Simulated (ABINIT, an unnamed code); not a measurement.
**How the form of the self-energy moves the gap of K2PtC2 (P-3m1)**

Aim: compare treatments of exchange, screening and correlation for the gap of K2PtC2 (P-3m1).

Main program and level: ABINIT 10.8.3; LDA and many-body steps on it, plane waves.

## (1) The structure

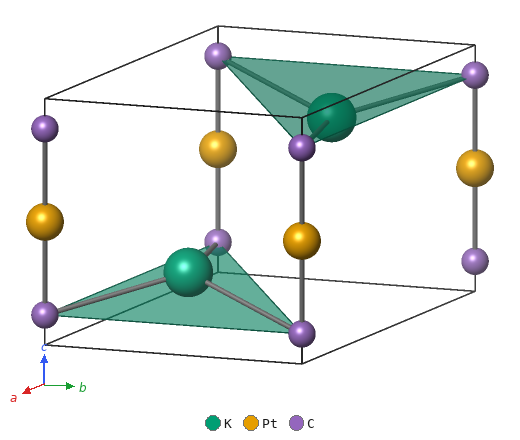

The starting structure, seen from a free direction (potassium teal, platinum orange, carbon purple). Some periodic images of atoms are drawn too.

The cell and positions are those that the Materials Project relaxed with its own functionals (PBE, PBE+U or r2SCAN), kept fixed. Spin-orbit coupling is left out unless a step names it.

## (2) Empty states on the mesh, 3×3×2 mesh, 234 bands

This step: ABINIT 10.8.3; DFT, LDA, plane waves, norm-conserving pseudopotentials.

The sums over transitions need many empty states on a uniform mesh; this step solves for them.

run.abi

```
acell 3*1.0 Angstrom
rprim 
  5.138339320813 -0.000000000003 0.000000000000
  -2.569169660404 4.449932385090 0.000000000000
  0.000000000000 0.000000000000 5.194543300000
ntypat 3
znucl 19 78 6
natom 5
typat 1 1 2 3 3
xred 
  0.333333333333 0.666666666667 0.778237730000
  0.666666666667 0.333333333333 0.221762270000
  0.000000000000 0.000000000000 0.500000000000
  0.000000000000 0.000000000000 0.877886530000
  0.000000000000 0.000000000000 0.122113470000
pp_dirpath "pseudos"
pseudos "K.upf, Pt.upf, C.upf"
ecut 37
ngkpt 3 3 2
nshiftk 1
shiftk 0 0 0
kptopt 1
chksymbreak 0
iscf -2
irdden 1
istwfk *1
nband 234
nbdbuf 20
tolwfr 1e-09
nstep 60
prtvol 0
indata_prefix "in"
outdata_prefix "out"
tmpdata_prefix "tmp"
```

Launch:

```console
$ OMP_NUM_THREADS=1 mpirun -n 4 abinit run.abi > log
```

Numbers of over 12 decimals in the logs are rounded to 6 here.

Output:

```text
.Version 10.8.3 of ABINIT. v10.8.2 released Aug 2026.

 Symmetries : space group P-3 m 1 (#164); Bravais hP (primitive hexag.)
[... echo of the input left out ...]
== DATASET  1 ==================================================================
-   mpi_nproc: 4, omp_nthreads: 1 (-1 if OMP is not activated)

--- !DatasetInfo
iteration_state: {dtset: 1, }
dimensions: {natom: 5, nkpt: 6, mband: 234, nsppol: 1, nspinor: 1, nspden: 1, mpw: 8625, }
cutoff_energies: {ecut:  37.0, pawecutdg:  -1.0, }
[...]
2.77944    2.83522    2.83522    2.83890    2.83890    2.85305    2.87880    2.90792
   2.90793    2.91335    2.91336    2.93803    2.96546    2.96748    2.98957    2.99023
   2.99916    3.01430
 prteigrs : prtvol=0 or 1, do not print more k-points.

== END DATASET(S) ==============================================================
================================================================================

 -outvars: echo values of variables after computation  --------
            nband         234
             nkpt           6
          spgroup         164
 [... the other variables as echoed above ...]

 Calculation completed.
```

Run time: 3.3 min. Hardware: 4 MPI ranks of Arm Neoverse V2, shared host; peak memory 0.56 GiB; 13 min of CPU time.

Numbers from this step:

```yaml
gap: 1.142 eV
k_of_the_valence_top: 0, 0, 0.5
k_of_the_conduction_bottom: 0.3333, 0, 0.5
least_direct_gap: 1.171 eV
k_points_computed: 6
lowest_point_of_the_top_converged_band_above_the_valence_top: 70.5178 eV
```

On this mesh the gap is 1.142 eV.

The density comes from a self-consistent run that is not shown.

## (3) Screening, 3×3×2 mesh, 100 bands, screening to 114.3 eV

The RPA dielectric matrix is built and inverted for each q.

This step: RPA screening on LDA, plane waves, norm-conserving pseudopotentials.

run.abi, as its differences from that of step 2:

```diff
@@ -23,10 +23,11 @@
 chksymbreak 0
-iscf -2
-irdden 1
 istwfk *1
-nband 234
-nbdbuf 20
-tolwfr 1e-09
-nstep 60
-prtvol 0
+occopt 1
+irdwfk 1
+optdriver 3
+nband 100
+ecuteps 4.2
+inclvkb 2
+awtr 1
+symchi 1
 indata_prefix "in"
```

Output:

```text
.Version 10.8.3 of ABINIT. v10.8.2 released Aug 2026.

 Symmetries : space group P-3 m 1 (#164); Bravais hP (primitive hexag.)
[... echo of the input left out ...]
== DATASET  1 ==================================================================
-   mpi_nproc: 4, omp_nthreads: 1 (-1 if OMP is not activated)

--- !DatasetInfo
iteration_state: {dtset: 1, }
dimensions: {natom: 5, nkpt: 6, mband: 100, nsppol: 1, nspinor: 1, nspden: 1, mpw: 8625, }
cutoff_energies: {ecut:  37.0, pawecutdg:  -1.0, }
electrons: {nelect:   4.40000000E+01, charge:   0.00000000E+00, occopt:   1.00000000E+00, tsmear:   1.00000000E-02, }

 SCREENING: Calculation of the susceptibility and dielectric matrices

 Based on a program developped by R.W. Godby, V. Olevano, G. Onida, and L. Reining.
 Incorporated in ABINIT by V. Olevano, G.-M. Rignanese, and M. Torrent.
.Using double precision arithmetic ; gwpc =  8

[... cell and pseudopotentials left out ...]
--------------------------------------------------------------------------------

 ==== K-mesh for the wavefunctions ====
 Number of points in the irreducible wedge :     6
[... list of points left out ...]
 Together with 12 symmetry operations and time-reversal symmetry
 yields    18 points in the full Brillouin Zone.

 ==== Q-mesh for the screening function ====
 Number of points in the irreducible wedge :     6
[... list of points left out ...]
 Together with 12 symmetry operations and time-reversal symmetry
 yields    18 points in the full Brillouin Zone.

 setmesh: FFT mesh size selected  =    32x   32x   36
          total number of points  =        36864

 vcoul_init : cutoff-mode = AUXILIARY_FUNCTION
 q-points for optical limit:   1
     1)      0.000010    0.000020    0.000030

- screening: taking advantage of time-reversal symmetry
- Maximum band index for partially occupied states nbvw = 22
- Remaining bands to be divided among processors   nbcw = 78
- Number of bands treated by each node ~19

 Number of electrons calculated from density =   44.0000; Expected =   44.0000
 average of density, n =  0.054895
 r_s =    1.6323
 omega_plasma =   22.6007 [eV]

 calculating chi0 at frequencies [eV] :
  1    0.000000E+00    0.000000E+00
  2    0.000000E+00    2.260070E+01

--------------------------------------------------------------------------------
  q-point number  1        q = ( 0.000000, 0.000000, 0.000000) [r.l.u.]
--------------------------------------------------------------------------------
[... chi0 elements left out ...]
 For q-point:  0.000010 0.000020 0.000030
  dielectric constant =  28.7366
  dielectric constant without local fields =  35.6896

  Average fulfillment of the sum rule on Im[epsilon] for q-point    1 :     51.33  [%]
[... wings left out ...]
  q-point number  2        q = ( 0.333333, 0.000000, 0.000000) [r.l.u.]
--------------------------------------------------------------------------------
[... chi0 elements left out ...]
  Average fulfillment of the sum rule on Im[epsilon] for q-point    2 :     60.94  [%]

 [... 4 further q-points ...]
```

Run time: 41 s. Hardware: 4 MPI ranks; peak memory 1.3 GiB.

This step gave:

```yaml
eps_infinity_with_local_fields_on_this_mesh_along_the_program_s_q_direction: 28.74
the_same_without_local_fields: 35.69
plasma_frequency: 22.60 eV
plane_waves_in_the_screening_matrix: 339
```

Local fields lower ε∞ by 19 %. On a Γ-centred mesh this coarse the value itself is usually too large, while a short band sum pulls it down.

## (4) G0W0, Godby-Needs plasmon pole

The self-energy is evaluated for the states that the input lists, and the levels follow from it, in one-shot runs by the linearised quasiparticle equation.

This step: G0W0 on LDA, plane waves, norm-conserving pseudopotentials.

run.abi, as its differences from that of step 3:

```diff
@@ -26,8 +26,19 @@
 irdwfk 1
-optdriver 3
+optdriver 4
 nband 100
+gwcalctyp 0
+ecutsigx 37
+symsigma 1
+nkptgw 3
+kptgw 
+  0.0000000000 0.0000000000 0.5000000000
+  0.3333333333 0.0000000000 0.5000000000
+  0.0000000000 0.0000000000 0.0000000000
+bdgw 
+  21 24
+  21 24
+  21 24
 ecuteps 4.2
-inclvkb 2
-awtr 1
-symchi 1
+irdscr 1
+ppmodel 1
 indata_prefix "in"
```

Output:

```text
.Version 10.8.3 of ABINIT. v10.8.2 released Aug 2026.

 Symmetries : space group P-3 m 1 (#164); Bravais hP (primitive hexag.)
[... echo of the input left out ...]
== DATASET  1 ==================================================================
-   mpi_nproc: 4, omp_nthreads: 1 (-1 if OMP is not activated)

--- !DatasetInfo
iteration_state: {dtset: 1, }
dimensions: {natom: 5, nkpt: 6, mband: 100, nsppol: 1, nspinor: 1, nspden: 1, mpw: 8625, }
cutoff_energies: {ecut:  37.0, pawecutdg:  -1.0, }
electrons: {nelect:   4.40000000E+01, charge:   0.00000000E+00, occopt:   1.00000000E+00, tsmear:   1.00000000E-02, }

 SIGMA: Calculation of the GW corrections

 Based on a program developped by R.W. Godby, V. Olevano, G. Onida, and L. Reining.
 Incorporated in ABINIT by V. Olevano, G.-M. Rignanese, and M. Torrent.
.Using double precision arithmetic ; gwpc =  8

[... cell and pseudopotentials left out ...]
--------------------------------------------------------------------------------

 ==== K-mesh for the wavefunctions ====
 Number of points in the irreducible wedge :     6
[... list of points left out ...]
 Together with 12 symmetry operations and time-reversal symmetry
 yields    18 points in the full Brillouin Zone.

 ==== Q-mesh for screening function ====
 Number of points in the irreducible wedge :     6
[... list of points left out ...]
 Together with 12 symmetry operations and time-reversal symmetry
 yields    18 points in the full Brillouin Zone.

 vcoul_init : cutoff-mode = AUXILIARY_FUNCTION
 q-points for optical limit:   1
     1)      0.000010    0.000020    0.000030
 setmesh: FFT mesh size selected  =    48x   48x   54
          total number of points  =       124416

 Number of electrons calculated from density =   44.0000; Expected =   44.0000
 average of density, n =  0.054895
 r_s =    1.6323
 omega_plasma =   22.6007 [eV]

 === KS Band Gaps ===
  >>>> For spin  1
   Minimum direct gap =   1.1707 [eV], located at k-point      :   0.3333  0.0000  0.5000
   Fundamental gap    =   1.1416 [eV], Top of valence bands at :   0.0000  0.0000  0.5000
                                       Bottom of conduction at :   0.3333  0.0000  0.5000
 SIGMA fundamental parameters:
 PLASMON POLE MODEL  1
 number of plane-waves for SigmaX                 8589
 number of plane-waves for SigmaC and W            339
 number of plane-waves for wavefunctions          8589
 number of bands                                   100
 number of independent spin polarizations            1
 number of spinorial components                      1
 number of k-points in IBZ                           6
 number of q-points in IBZ                           6
 number of symmetry operations                      12
 number of k-points in BZ                           18
 number of q-points in BZ                           18
 number of frequencies for dSigma/dE                 9
 frequency step for dSigma/dE [eV]                0.25
 number of omega for Sigma on real axis              0
 max omega for Sigma on real axis  [eV]           0.00
 zcut for avoiding poles [eV]                     0.10

 EPSILON^-1 parameters (SCR file):
 dimension of the eps^-1 matrix on file            339
 dimension of the eps^-1 matrix used               339
 number of plane-waves for wavefunctions          8589
 number of bands                                   100
 number of q-points in IBZ                           6
 number of frequencies                               2
 number of real frequencies                          1
 number of imag frequencies                          1

 matrix elements of self-energy operator (all in [eV])

 Perturbative Calculation

--- !SelfEnergy_ee
iteration_state: {dtset: 1, }
kpoint     : [   0.000,    0.000,    0.500, ]
spin       : 1
KS_gap     :    2.019
QP_gap     :    3.091
Delta_QP_KS:    1.072
data: !SigmaeeData |
     Band     E0 <VxcDFT>   SigX SigC(E0)      Z dSigC/dE  Sig(E)    E-E0       E
       21   3.802 -18.380 -21.546   3.379   0.770  -0.299 -18.216   0.163   3.966
       22   3.802 -18.380 -21.546   3.379   0.770  -0.299 -18.216   0.163   3.966
       23   5.821 -11.100  -6.618  -2.936   0.799  -0.252  -9.865   1.236   7.057
       24   5.821 -11.100  -6.618  -2.936   0.799  -0.252  -9.865   1.236   7.057

--- !SelfEnergy_ee
iteration_state: {dtset: 1, }
kpoint     : [   0.333,    0.000,    0.500, ]
spin       : 1
KS_gap     :    1.171
QP_gap     :    1.899
Delta_QP_KS:    0.728
data: !SigmaeeData |
     Band     E0 <VxcDFT>   SigX SigC(E0)      Z dSigC/dE  Sig(E)    E-E0       E
       21   3.751 -18.317 -21.517   3.398   0.771  -0.297 -18.164   0.153   3.904
       22   3.773 -18.261 -21.416   3.359   0.770  -0.298 -18.104   0.157   3.931
[...]
--- !SelfEnergy_ee
iteration_state: {dtset: 1, }
kpoint     : [   0.000,    0.000,    0.000, ]
spin       : 1
KS_gap     :    4.930
QP_gap     :    5.719
Delta_QP_KS:    0.788
data: !SigmaeeData |
     Band     E0 <VxcDFT>   SigX SigC(E0)      Z dSigC/dE  Sig(E)    E-E0       E
[...]
22   2.347 -19.266 -23.897   4.622   0.753  -0.328 -19.273  -0.007   2.341
       23   7.278  -9.570  -5.253  -3.363   0.819  -0.221  -8.789   0.782   8.059
       24   7.775  -7.757  -3.120  -3.566   0.825  -0.213  -6.874   0.883   8.657

== END DATASET(S) ==============================================================
================================================================================

 -outvars: echo values of variables after computation  --------
           etotal      0.0000000000E+00
            nband         100
             nkpt           6
          spgroup         164
 [... the other variables as echoed above ...]

 Calculation completed.
```

Run time: 15 s. Hardware: 4 MPI ranks; peak memory 1 GiB.

This step gave:

- G0W0 gap on the points computed: 1.863 eV
- starting gap on the mesh: 1.142 eV
- k of the valence top: 0, 0, 0.5
- k of the conduction bottom: 0.3333, 0, 0.5
- Z at the valence top: 0.77
- Z at the conduction bottom: 0.806
- least direct G0W0 gap on the computed points: 1.898 eV

The gap on the mesh goes from 1.14 eV to 1.86 eV, a correction of +0.72 eV.

## (5) G0W0, von der Linden-Horsch plasmon pole

run.abi, as its differences from that of step 4:

```diff
@@ -42,3 +42,3 @@
 irdscr 1
-ppmodel 1
+ppmodel 3
 indata_prefix "in"
```

Output:

```text
.Version 10.8.3 of ABINIT. v10.8.2 released Aug 2026.

 Symmetries : space group P-3 m 1 (#164); Bravais hP (primitive hexag.)
[... echo of the input left out ...]
== DATASET  1 ==================================================================
-   mpi_nproc: 4, omp_nthreads: 1 (-1 if OMP is not activated)

--- !DatasetInfo
iteration_state: {dtset: 1, }
dimensions: {natom: 5, nkpt: 6, mband: 100, nsppol: 1, nspinor: 1, nspden: 1, mpw: 8625, }
cutoff_energies: {ecut:  37.0, pawecutdg:  -1.0, }
electrons: {nelect:   4.40000000E+01, charge:   0.00000000E+00, occopt:   1.00000000E+00, tsmear:   1.00000000E-02, }

 SIGMA: Calculation of the GW corrections

 Based on a program developped by R.W. Godby, V. Olevano, G. Onida, and L. Reining.
 Incorporated in ABINIT by V. Olevano, G.-M. Rignanese, and M. Torrent.
.Using double precision arithmetic ; gwpc =  8

[... cell and pseudopotentials left out ...]
--------------------------------------------------------------------------------

 ==== K-mesh for the wavefunctions ====
 Number of points in the irreducible wedge :     6
[... list of points left out ...]
 Together with 12 symmetry operations and time-reversal symmetry
 yields    18 points in the full Brillouin Zone.

 ==== Q-mesh for screening function ====
 Number of points in the irreducible wedge :     6
[... list of points left out ...]
 Together with 12 symmetry operations and time-reversal symmetry
 yields    18 points in the full Brillouin Zone.

 vcoul_init : cutoff-mode = AUXILIARY_FUNCTION
 q-points for optical limit:   1
     1)      0.000010    0.000020    0.000030
 setmesh: FFT mesh size selected  =    48x   48x   54
          total number of points  =       124416

 Number of electrons calculated from density =   44.0000; Expected =   44.0000
[...]
number of plane-waves for wavefunctions          8589
 number of bands                                   100
 number of q-points in IBZ                           6
 number of frequencies                               2
 number of real frequencies                          1
 number of imag frequencies                          1

 matrix elements of self-energy operator (all in [eV])

 Perturbative Calculation

--- !SelfEnergy_ee
iteration_state: {dtset: 1, }
kpoint     : [   0.000,    0.000,    0.500, ]
spin       : 1
KS_gap     :    2.019
QP_gap     :    3.015
Delta_QP_KS:    0.996
data: !SigmaeeData |
     Band     E0 <VxcDFT>   SigX SigC(E0)      Z dSigC/dE  Sig(E)    E-E0       E
       21   3.802 -18.380 -21.546   3.284   0.845  -0.183 -18.281   0.099   3.901
       22   3.802 -18.380 -21.546   3.284   0.845  -0.183 -18.281   0.099   3.901
       23   5.821 -11.100  -6.618  -3.215   0.864  -0.157 -10.005   1.095   6.916
[...]
--- !SelfEnergy_ee
iteration_state: {dtset: 1, }
kpoint     : [   0.333,    0.000,    0.500, ]
spin       : 1
KS_gap     :    1.171
QP_gap     :    1.767
Delta_QP_KS:    0.596
data: !SigmaeeData |
     Band     E0 <VxcDFT>   SigX SigC(E0)      Z dSigC/dE  Sig(E)    E-E0       E
[...]
--- !SelfEnergy_ee
iteration_state: {dtset: 1, }
kpoint     : [   0.000,    0.000,    0.000, ]
spin       : 1
KS_gap     :    4.930
QP_gap     :    5.740
Delta_QP_KS:    0.810
data: !SigmaeeData |
     Band     E0 <VxcDFT>   SigX SigC(E0)      Z dSigC/dE  Sig(E)    E-E0       E
[...]
23   7.278  -9.570  -5.253  -3.576   0.884  -0.131  -8.916   0.655   7.932
       24   7.775  -7.757  -3.120  -3.794   0.890  -0.124  -7.007   0.750   8.524

== END DATASET(S) ==============================================================
================================================================================

 -outvars: echo values of variables after computation  --------
           etotal      0.0000000000E+00
            nband         100
             nkpt           6
          spgroup         164
 [... the other variables as echoed above ...]

 Calculation completed.
```

Run time: 8.9 s. Hardware: 4 MPI ranks; peak memory 0.93 GiB.

This step gave:

- G0W0 gap on the points computed: 1.728 eV
- starting gap on the mesh: 1.142 eV
- k of the valence top: 0, 0, 0.5
- k of the conduction bottom: 0.3333, 0, 0.5
- Z at the valence top: 0.845
- Z at the conduction bottom: 0.872
- least direct G0W0 gap on the computed points: 1.767 eV

Against G0W0 in ABINIT (3×3×2 mesh, 100 bands, screening to 114.3 eV, Godby-Needs plasmon pole), the gap moves by −0.135 eV.

## (6) G0W0, Hybertsen-Louie plasmon pole

run.abi, as its differences from that of step 5:

```diff
@@ -42,3 +42,3 @@
 irdscr 1
-ppmodel 3
+ppmodel 2
 indata_prefix "in"
```

Output:

```text
.Version 10.8.3 of ABINIT. v10.8.2 released Aug 2026.

 Symmetries : space group P-3 m 1 (#164); Bravais hP (primitive hexag.)
[... echo of the input left out ...]
== DATASET  1 ==================================================================
-   mpi_nproc: 4, omp_nthreads: 1 (-1 if OMP is not activated)

--- !DatasetInfo
iteration_state: {dtset: 1, }
dimensions: {natom: 5, nkpt: 6, mband: 100, nsppol: 1, nspinor: 1, nspden: 1, mpw: 8625, }
cutoff_energies: {ecut:  37.0, pawecutdg:  -1.0, }
[...]
Band     E0 <VxcDFT>   SigX SigC(E0)      Z dSigC/dE  Sig(E)    E-E0       E
[...]
23   7.278  -9.570  -5.253  -3.533   0.868  -0.151  -8.889   0.681   7.959
       24   7.775  -7.757  -3.120  -3.817   0.871  -0.148  -7.043   0.714   8.488

== END DATASET(S) ==============================================================
================================================================================

 -outvars: echo values of variables after computation  --------
           etotal      0.0000000000E+00
            nband         100
             nkpt           6
          spgroup         164
 [... the other variables as echoed above ...]

 Calculation completed.
```

Elapsed: 15 s, on 4 MPI ranks; peak memory 0.96 GiB; 59 s of CPU time.

This step gave:

| Property | Result |
| --- | --- |
| G0W0 gap on the points computed | 1.728 eV |
| starting gap on the mesh | 1.142 eV |
| k of the valence top | 0, 0, 0.5 |
| k of the conduction bottom | 0.3333, 0, 0.5 |
| least direct G0W0 gap on the computed points | 1.767 eV |

Against G0W0 in ABINIT (3×3×2 mesh, 100 bands, screening to 114.3 eV, Godby-Needs plasmon pole), the gap moves by −0.135 eV.

[end of part 1 of 2]

[Paths, hosts, dates, memory and timing lines, banners, echoed tables and standing remarks are left out of the program output.]

[Logs are printed without paths, hosts, clocks, repeated set-up lines and the standing remarks that a program may print on its own settings, such as how far it seeks lower states.]

[Runs of the session that timed out or met a known fault of the program may be left out.]

[Hosts, paths, dates, database ids (printed as entryN), source tags and the programs' standing remarks are cut or masked in the printed files.]

[G0W0 gaps are taken among the corrected bands and points alone; a level outside them can change the order at an edge.]

[Where the unnamed code stands beside ABINIT at settings called matched, ABINIT's density can come from a denser mesh and the files from another edition; pairs whose starting gaps differed by over 0.03 eV were left out, so agreement reads better than it is.]
